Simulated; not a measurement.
## Single-point calculation of Al4Cl4O4 (charge −3)

The run: single-point calculation of Al4Cl4O4 ((ClAlO)4 cubane), charge −3, multiplicity 2. Method and program: UHF/def2-mTZVP.

Some settings of this run were made unusual or wrong on purpose. The geometry comes from this level: PBE-D4/def2-SVP.

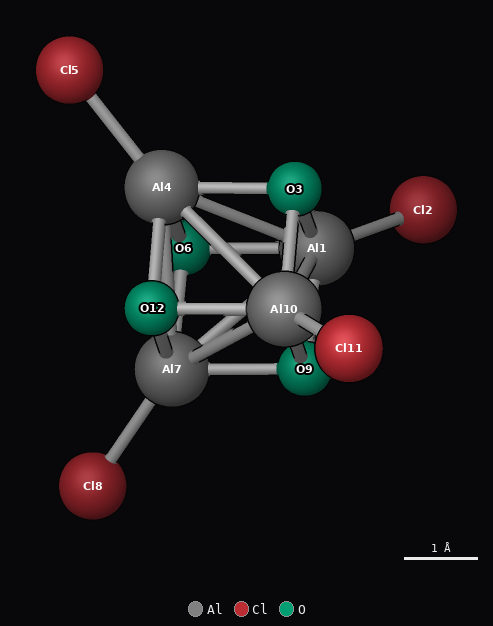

The input geometry (ball-and-stick view, seen at a tilt; atoms are numbered from 1 in the order of the input). Sticks mark near contacts. Bond lengths as drawn: Al–Al 2.65 Å, Al–Cl 2.08 Å and Al–O 1.87 Å.

The input:
```yaml
crystal:
  periodic: [false, false, false]
  atoms:
    - {symbol: Al, position_ang: [-0.760912, -1.148030, -0.862920]}
    - {symbol: Cl, position_ang: [-1.736438, -2.619743, -1.968545]}
    - {symbol: O, position_ang: [-1.358056, 0.601800, -0.611709]}
    - {symbol: Al, position_ang: [-0.965061, 0.497589, 1.209382]}
    - {symbol: Cl, position_ang: [-2.201775, 1.136401, 2.759361]}
    - {symbol: O, position_ang: [-0.347974, -1.244654, 0.954197]}
    - {symbol: Al, position_ang: [1.373972, -0.608899, 0.618891]}
    - {symbol: Cl, position_ang: [3.134965, -1.389310, 1.412526]}
    - {symbol: O, position_ang: [0.953873, -0.491916, -1.195330]}
    - {symbol: Al, position_ang: [0.351989, 1.259265, -0.965313]}
    - {symbol: Cl, position_ang: [0.803308, 2.872791, -2.203392]}
    - {symbol: O, position_ang: [0.752118, 1.134725, 0.852852]}
basis:
  gaussian: {orbitals: def2-mTZVP}
total_charge: -3
magnetization: {spin_polarized: true, initial_magnetization: 1}
hamiltonian: {xc: {name: HF}, pseudopotentials: {relativity: none}}
scf: {omitted_lower_state_checks: [starts]}
```

Command:
```bash
dft run in.yaml --threads 4 --pin off --events-out ev --progress --plain --max-ram 6963MiB
```

The program's output:
```
Functional definition: HF
  name "HF"
  cite "Fock, Z. Phys. 61, 126 (1930) doi:10.1007/BF01340294"
  parent pbe
  exchange = exact_x
  correlation = 0
these checks for a lower state are left out or cut short: starts
2348 factors; integrals over basis functions are off by at most 6.4e-4 eV
mean field evaluation 1: about -84503.1074 eV, gradient 3.0e1 eV
mean field evaluation 2: about -84503.2718 eV, gradient 3.0e1 eV
mean field evaluation 4: about -84508.0061 eV, gradient 3.5e0 eV
mean field evaluation 8: about -84508.2347 eV, gradient 3.7e-1 eV
mean field evaluation 16: about -84508.2790 eV, gradient 1.1e-1 eV
mean field evaluation 32: about -84508.3600 eV, gradient 2.5e-1 eV
mean field -84508.37400517 eV, -3105.6254628566 hartree, gradient 5.4e-6 eV, S^2 1.411285; 0 other end points of the search recorded, 0 dependent functions left out
reference -84508.37400517 eV, -3105.6254628566 hartree; 78, 77 occupied and 194, 195 virtual orbitals, 2348 factors
Total energy: -84508.37400517 eV, -3105.6254628566 hartree
Checks for a lower state left out: starts
```

Outcome:

- outcome: converged
- total energy: −84508.3740 eV
- ⟨S²⟩: 1.411
- SCF solution under orbital rotations: stable
- hardware: 4 threads of Arm Neoverse V1, 23 GiB of memory available, shared host
- wall time: 57 s (CPU time 3.7 min)
- peak memory: 2 GiB

A setting was made wrong on purpose: charge. The run converged all the same; its numbers are those of the faulty input and shouldn't be used. ⟨S²⟩ is 1.41 against 0.75 for a pure state: the solution is spin-contaminated.
